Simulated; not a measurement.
Run report: C2H7BFIn (charge +1), single-point calculation

C2H7BFIn, charge +1, multiplicity 2, computed with UKS BHLYP-d4/def2-TZVPD.

The geometry comes from this level: PBE0-D4/def2-TZVP. Figures and captions count atoms from 1; the log counts them from 0 in places.

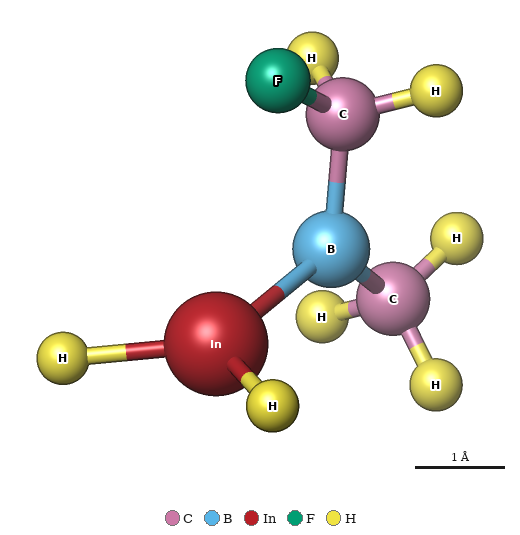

Fig. 1: The input geometry (ball-and-stick view, seen at a tilt). Sticks mark near contacts. Bond lengths as drawn: B–C 1.56 Å, B–In 2.26 Å, C–F 1.40 Å, C–H 1.09 to 1.10 Å and H–In 1.73 Å.

Input:
```yaml
crystal:
  periodic: [false, false, false]
  atoms:
    - {symbol: C, position_ang: [-1.000328, -0.166340, 1.398075]}
    - {symbol: B, position_ang: [-0.082531, -0.045556, 0.142859]}
    - {symbol: In, position_ang: [1.258478, 1.655367, -0.498429]}
    - {symbol: C, position_ang: [-0.054874, -1.203822, -0.897689]}
    - {symbol: F, position_ang: [0.761587, -0.936037, -2.008000]}
    - {symbol: H, position_ang: [-1.844488, 0.520957, 1.241417]}
    - {symbol: H, position_ang: [-0.519060, 0.184421, 2.314820]}
    - {symbol: H, position_ang: [-1.419893, -1.161519, 1.575765]}
    - {symbol: H, position_ang: [0.705674, 2.976262, -1.476468]}
    - {symbol: H, position_ang: [2.940092, 1.733018, -0.082344]}
    - {symbol: H, position_ang: [0.316909, -2.128348, -0.432616]}
    - {symbol: H, position_ang: [-1.061577, -1.428393, -1.277389]}
basis:
  gaussian: {orbitals: def2-TZVPD}
total_charge: 1
magnetization: {spin_polarized: true, initial_magnetization: 1}
hamiltonian: {xc: {name: BHLYP}, dispersion: d4}
output: {forces: true}
```

Run on 4 threads of Intel Xeon @ 2.50GHz, 15 GiB of memory available, shared host.

Launched with:
```bash
dft run in.yaml --threads 4 --pin off --events-out ev --progress --plain --max-ram 10444MiB
```

Log:
```
Functional definition: BHLYP
  name "BHLYP"
  cite "Becke, J. Chem. Phys. 98, 1372 (1993) doi:10.1063/1.464304"
  cite "Becke, Phys. Rev. A 38, 3098 (1988) doi:10.1103/PhysRevA.38.3098"
  cite "Lee, Yang & Parr, Phys. Rev. B 37, 785 (1988) doi:10.1103/PhysRevB.37.785"
  parameter a = 0.5
  exchange = (1 - a)*b88_x + a*exact_x
  correlation = lyp_c
1797 factors; their error is unknown
mean field evaluation 1: about -10728.0085 eV, gradient 5.4e1 eV
mean field evaluation 2: about -10714.2339 eV, gradient 7.2e1 eV
mean field evaluation 4: about -10741.3016 eV, gradient 4.2e0 eV
mean field evaluation 8: about -10741.4403 eV, gradient 2.7e-1 eV
mean field evaluation 16: about -10741.5356 eV, gradient 4.2e-3 eV
mean field evaluation 32: about -10742.5615 eV, gradient 1.2e0 eV
mean field -10742.59444570 eV, -394.7830642873 hartree, gradient 5.2e-5 eV, S^2 0.759613; 2 other end points of the search recorded, 0 dependent functions left out
the calculation of the forces begins
reference -10742.59465900 eV, -394.7830721260 hartree; 27, 26 occupied and 243, 244 virtual orbitals, 1797 factors
Total energy: -10742.86034128 eV, -394.7928357699 hartree
Atom 0 at    -1.000328    -0.166340     1.398075 Å, force     0.549985     1.330213    -0.070623 eV/Å
Atom 1 at    -0.082531    -0.045556     0.142859 Å, force    -2.471736    -2.763155     1.522556 eV/Å
Atom 2 at     1.258478     1.655367    -0.498429 Å, force     1.655099     1.822441    -1.017805 eV/Å
Atom 3 at    -0.054874    -1.203822    -0.897689 Å, force     1.065187     0.113779    -1.510482 eV/Å
Atom 4 at     0.761587    -0.936037    -2.008000 Å, force    -0.378318    -0.026786     0.601428 eV/Å
Atom 5 at    -1.844488     0.520957     1.241417 Å, force     0.126782    -0.154802     0.055619 eV/Å
Atom 6 at    -0.519060     0.184421     2.314820 Å, force    -0.154462    -0.144841    -0.106071 eV/Å
Atom 7 at    -1.419893    -1.161519     1.575765 Å, force     0.350123     0.124285    -0.326593 eV/Å
Atom 8 at     0.705674     2.976262    -1.476468 Å, force    -0.570562    -0.441161     0.152882 eV/Å
Atom 9 at     2.940092     1.733018    -0.082344 Å, force    -0.300801    -0.590546     0.318745 eV/Å
Atom 10 at     0.316909    -2.128348    -0.432616 Å, force    -0.060633     0.418888     0.097890 eV/Å
Atom 11 at    -1.061577    -1.428393    -1.277389 Å, force     0.189337     0.311685     0.282454 eV/Å
Dipole moment:    -0.589382    -0.291796     0.661824 e Å
```

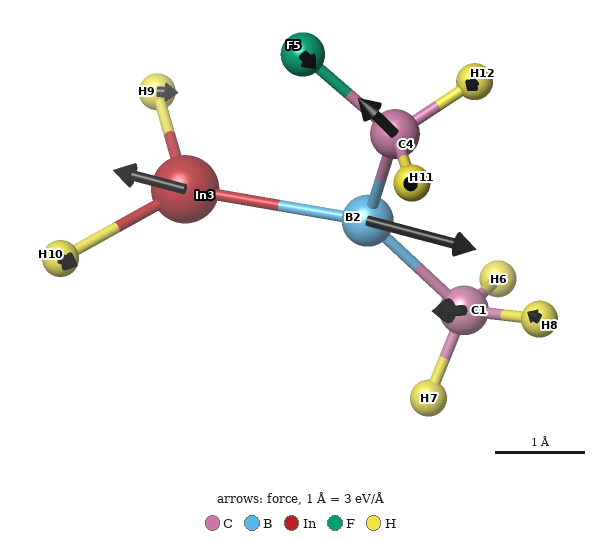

Fig. 2: Forces on the atoms as black arrows (ball-and-stick view, seen at a tilt; atoms are numbered from 1 in the order of the input); the smallest are left out. The largest act on B2 (4.01 eV/Å); In3 (2.66 eV/Å); C4 (1.85 eV/Å); C1 (1.44 eV/Å). The geometry is not a stationary point of this energy.

Results in brief:

| quantity | value |
| --- | --- |
| outcome | converged |
| total energy | −10742.8603 eV |
| mean-field energy | −10742.5947 eV |
| dispersion energy | −0.2657 eV |
| ⟨S²⟩ | 0.760 |
| SCF solution under orbital rotations | stable |
| largest force (length of the vector) | 4.008 eV/Å |
| wall time | 25 s (CPU time 93 s) |
| peak memory | 1.6 GiB |
